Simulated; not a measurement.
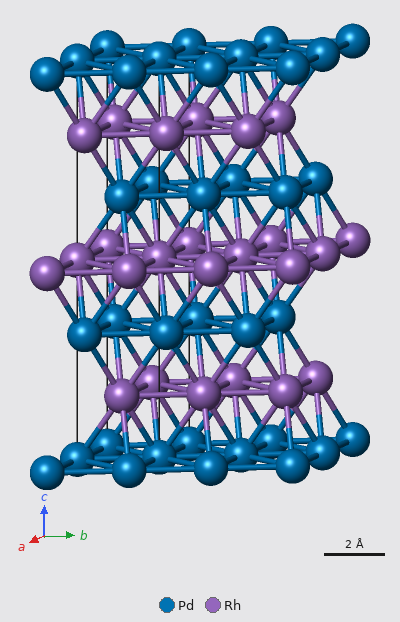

The structure as given in the input (ball-and-stick view of the cell 3 times as large as that of the calculation, set on its symmetry axes, repeated 2 × 3 × 1, seen slightly off an axis). Near neighbours in the crystal (not all of them lie inside the picture): Pd has 6 Pd at 2.76 Å and 6 Rh at 2.75 Å; Rh has 6 Pd at 2.75 Å and 6 Rh at 2.76 Å.

## PdRh: single-point calculation

The run: single-point calculation of PdRh (2 atoms in the cell). Method and program: DFT PBE, scalar-relativistic, plane waves, PAW, no spin polarisation.

The structure derives from a Materials Project entry. It belongs to a series of runs on one base structure; here: structure listed in a database for this formula (R-3m, No. 166).

**Input**
```yaml
crystal:
  lattice:
    - [1.3792149729, 0.7962901359, 4.4952460509]
    - [-1.3792149729, 0.7962901359, 4.4952460509]
    - [0.0, -1.5925802718, 4.4952460509]
  atoms:
    - { symbol: Pd, position: [0.0, 0.0, 0.0] }
    - { symbol: Rh, position: [0.5, 0.5, 0.5] }
basis:
  ecutwfc: 420
kpoints:
  mp_grid: { grid: [6, 6, 6] }
hamiltonian:
  xc: pbe
scf:
  occupations: { method: gaussian, width: 0.1 }
  lower_state_search: "off"
output:
  forces: true
  stress: true
  eigenvalues: true
```

Run on 1 thread of Arm Neoverse V1, 24 GiB of memory available, shared host.

Run as:
```bash
dft run input.yaml --threads 1 --pin off --max-ram 2560MiB --backend cpu --events-out ev --progress --plain --runs-dir out
```

**Log**
```
basis.fft_grid_basis auto: the FFT boxes are laid along the combinations [[1, 0, -1], [0, 1, -1], [0, 0, 1]] of the cell's own vectors, 2.758, 2.758 and 4.769 Å long. The dense box has 20×20×32 points. Along the cell's own vectors, as sized, it would have 32×32×32, 2.56 times as many. Of the 12 symmetry operations that the crystal satisfies within crystal.symmetry.tolerance (time reversal apart; of a slab, those that keep its plane) the dense box along the cell's own vectors carries 12, and the one as laid loses 8 of those. basis.fft_grid_basis: typed keeps the cell's own vectors: state it where this run's energies or levels are differenced outside the engine with another run's, or held beside a run that keeps those vectors.
Engine: dft, aarch64-unknown-linux-gnu
Pseudopotentials: kind: paw
Pseudopotential: Pd, paw, valence charge 18, recommended cutoff 420 eV (normal), Pd.paw
Pseudopotential: Rh, paw, valence charge 17, recommended cutoff 420 eV (normal), Rh.paw
Functional definition: PBE
  parameter kappa = 0.804
  parameter beta = 0.06672455060314922
  exchange = pbe_x(kappa = kappa, mu = beta*pi^2/3)
  correlation = pbe_c(beta = beta)
Crystal: 2 atoms, lattice volume = 29.622 Å³
Basis set: ecut = 420 eV, 555 PW (Γ), FFT grids on a1−a3, a2−a3, a3, exchange–correlation on 40×40×64 points (8 copies of the dense FFT grid, shifted against one another)
Bands: 22, of which v1, the nominal top of the filled ones, is band 18 counted from 1 (17 counted from 0)
Symmetry: 12 space group operations
Space group: R-3m (ITA 166), of the structure as read, at distance tolerance 3.1e-5 Å
k-points: 32 of 216
Non-local potential: Pd, projectors of the file, l = 0: 2, l = 1: 2, l = 2: 2, l = 3: 1
Non-local potential: Rh, projectors of the file, l = 0: 3, l = 1: 2, l = 2: 2, l = 3: 1
PAW form: soft (Blöchl's): semilocal exchange-correlation on the pseudo side does not see the compensation charge
PAW one-centre angular grid: Pd, 590 points (default); XC on 64 Gauss nodes
PAW one-centre angular grid: Rh, 590 points (default); XC on 64 Gauss nodes
Initial density: superposition of atomic densities (neutral atoms: chi_scale 0, normalization atom), corrected by the library's trained network
Initial wavefunctions: pseudopotential atomic-orbital guess
Functional: x = pbe(κ = 0.804, μ = 0.2195149727645171), c = pbe(β = 0.06672455060314922)
SCF iter   1: F=—  HF=-13375.533125 eV  |F-HF|=—  |Δ(HF+E_count)|=         —  Δρ=1.60e-2  dr2=1.11e-1  ethr=1.77e-3  ⟨swp⟩=5.1  Hψ=3238  notcnv=0
preconditioner: auto → Kerker (q_TF=auto, 2.805 Å⁻¹)  [metal: Δε(μ)=0.018 eV  Ē_g=9.017 eV  σ=0.100 eV  W_gap=0.10  n_scr=16 (ndim 8)  ℏωp=29.7 eV  f_vac=0.000  D(μ)=4.74/eV (n_scr^D=90)]
SCF iter   2: F=—  HF=-13375.527816 eV  |F-HF|=—  |Δ(HF+E_count)|=   5.31e-3  Δρ=5.68e-3  dr2=1.96e-2  ethr=3.18e-4  ⟨swp⟩=1.0  Hψ=960  notcnv=0
SCF iter   3: F=—  HF=-13375.526828 eV  |F-HF|=—  |Δ(HF+E_count)|=   9.88e-4  Δρ=1.91e-3  dr2=1.94e-3  ethr=5.59e-5  ⟨swp⟩=1.0  Hψ=697  notcnv=0
SCF iter   4: F=—  HF=-13375.526632 eV  |F-HF|=—  |Δ(HF+E_count)|=   1.97e-4  Δρ=4.33e-4  dr2=9.10e-5  ethr=5.55e-6  ⟨swp⟩=1.0  Hψ=697  notcnv=0
SCF iter   5: F=—  HF=-13375.526636 eV  |F-HF|=—  |Δ(HF+E_count)|=   4.16e-6  Δρ=1.60e-4  dr2=6.51e-6  ethr=2.60e-7  ⟨swp⟩=1.0  Hψ=697  notcnv=0
SCF iter   6: F=—  HF=-13375.526635 eV  |F-HF|=—  |Δ(HF+E_count)|=   8.59e-7  Δρ=4.85e-5  dr2=3.96e-7  ethr=1.86e-8  ⟨swp⟩=1.0  Hψ=697  notcnv=0
SCF iter   7: F=-13375.526635 eV  HF=-13375.526635 eV  |F-HF|=2.25e-8  |Δ(HF+E_count)|=   4.92e-8  Δρ=1.87e-5  dr2=4.16e-8  ethr=2.86e-10  ⟨swp⟩=4.9  Hψ=2459  notcnv=0
SCF 1 converged in 7 iterations: F = -13375.526635 eV  dr2 = 4.16e-8
  greatest PAW one-centre occupation: 1.000 electrons in one spin orbital (limit 2), on the Rh atom at site 1 (counted from 0), in its partial waves of l = 0
SCF converged after 7 iterations
Free energy (F): -13375.526635 eV
Harris-Foulkes:  -13375.526635 eV  (|F-HF|=2.25e-8)
Internal energy: -13375.503500 eV  (E = F + TS)
E sigma→0 (E₀):  -13375.515068 eV
Entropy (-TS):   -0.023134 eV (-11.567 meV/atom)
Fermi energy:    19.995053 eV
--- Per-component energies (eV) ---
  E_band       = -254.948558
  E_kinetic    = 1084.508062
  E_local      = -3411.970688  (includes V_loc(G=0)·N_el)
  E_nonlocal   = 571.732185
  E_hartree    = 1295.021334
  E_xc         = -389.884189
  E_vxc        = -489.258081  (∫ρ·V_xc dr)
  E_paw        = -7336.788608  (= ΣΔE_a)
  E_vpaw       = -600.009150  (= ΣTr[D̂ρ^β])
  E_aug_tail   = 0.001162  (compensation charges beyond the density's cutoff)
  E_ewald      = -5188.122759
  E_smearing   = -0.023134  (= −TS)
  E_closure    = 0.000000  (closes the sum)
  Σ components = -13375.526635   (vs F -13375.526635, Δ=0.00e0)
--- Forces (eV/Å), atoms counted from 1 ---
  atom   1  Pd     0.00000000     0.00000000     0.00000000
  atom   2  Rh     0.00000000    -0.00000000    -0.00000000
  max |Σ_I F_I| component: 7.79e-29 eV/Å
--- Stress (GPa, compression-positive) ---
       -1.830891       0.000000      -0.000000
        0.000000      -1.830891      -0.000000
       -0.000000      -0.000000      -2.793848
  P = ⅓ Tr σ = -2.1519 GPa (-21.519 kbar)
--- Band table (eV; the first three rows and the last of 32) ---
  k-point 0: bands = ["-64.4139", "-58.3687", "-30.2286", "-29.9238", "-29.9238", "-26.1922", "-26.0302", "-26.0302", "12.7415", "14.5944", "17.0003", "17.0003", "17.2139", "17.2869", "17.2869", "18.8878", "18.8878", "20.3167", "20.3167", "20.9392", "27.6242", "35.8317"]
  k-point 1: bands = ["-64.4052", "-58.3554", "-30.2157", "-30.0005", "-29.9426", "-26.1819", "-26.1389", "-26.0565", "13.6271", "15.2216", "16.6168", "16.7986", "17.4528", "17.5357", "17.6927", "18.1480", "18.6254", "19.1053", "20.0682", "23.7536", "27.8423", "35.6148"]
  k-point 2: bands = ["-64.3876", "-58.3286", "-30.1898", "-30.1523", "-29.9800", "-26.3527", "-26.1611", "-26.1088", "15.1716", "15.5819", "16.1602", "16.4879", "17.1656", "17.5522", "17.9332", "18.7068", "19.6284", "19.7745", "20.0769", "26.1299", "29.1161", "31.1165"]
  k-point 31: bands = ["-64.4138", "-58.3690", "-30.2166", "-29.9236", "-29.9236", "-26.2099", "-26.0306", "-26.0306", "14.3990", "14.5107", "16.8941", "17.2496", "17.2496", "17.3605", "17.8026", "17.8026", "18.6000", "18.6000", "19.5258", "19.5258", "34.2612", "34.7937"]
```

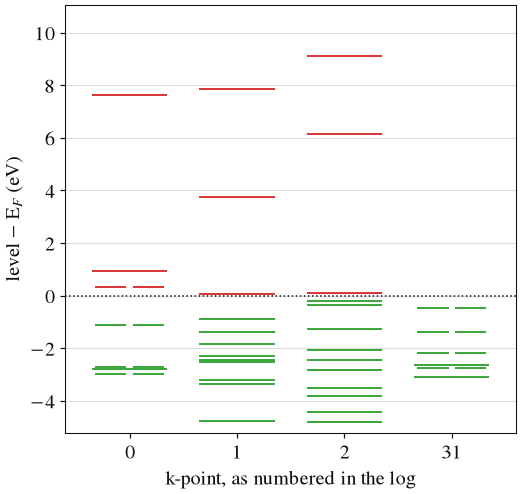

Kohn–Sham levels near the Fermi level (dotted) at the few k-points that the log prints; levels within 0.02 eV of each other stand side by side. The system is metallic on the full mesh.

**Key numbers**

- outcome: converged
- space group (tolerance 0.01 Å): R-3m (166)
- electrons treated: 35
- free energy: −13375.5266 eV
- Fermi energy: 19.995 eV
- gap on the k-point mesh: none (metallic)
- pressure: −2.15 GPa
- largest force (length of the vector): under 0.001 eV/Å
- wall time: 1.3 s
- peak memory: 0.28 GiB
